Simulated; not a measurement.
# MgCo₃C: magnetic order against temperature

MgCo₃C in the cubic space group Pm3̄m, a = 3.762 Å. Classical Heisenberg spins (648 of them), simulated by Monte Carlo with exchange couplings computed with LDA.

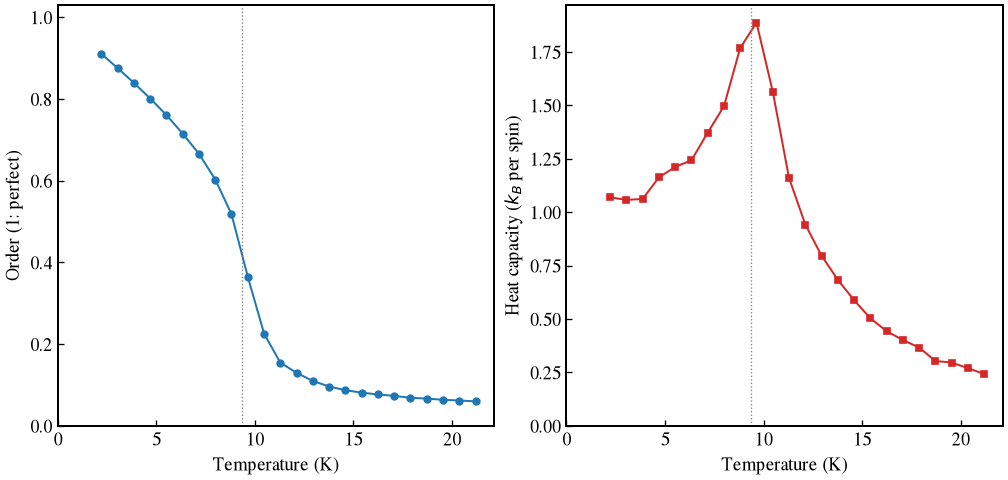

The heat capacity peaks near 9.4 K, where the ferromagnetic order breaks down; the grid of temperatures makes this uncertain by some 0.8 K. Mean-field theory with the same couplings puts the transition at 16.4 K, about 80 % higher, because it leaves out the fluctuations of neighbouring spins. Couplings and temperature belong to the order that was computed; the real material may order differently. Above the peak a little order remains because the simulated piece of crystal is finite, and the scatter of the points is statistical. Towards low temperature the heat capacity tends to one k_B per spin, not to zero: the spins are classical vectors.

Whether MgCo₃C takes this structure at room conditions isn't tested here.

Cost of the run (SCF, exchange couplings and bands, from a saved state, LDA, spin-polarised, MgCo3C, 5 atoms, k-mesh 10×10×10, cutoff 420 eV): 27 min of wall time on 4 threads of Arm Neoverse V1, shared host. The earlier runs whose files it reads are not counted.
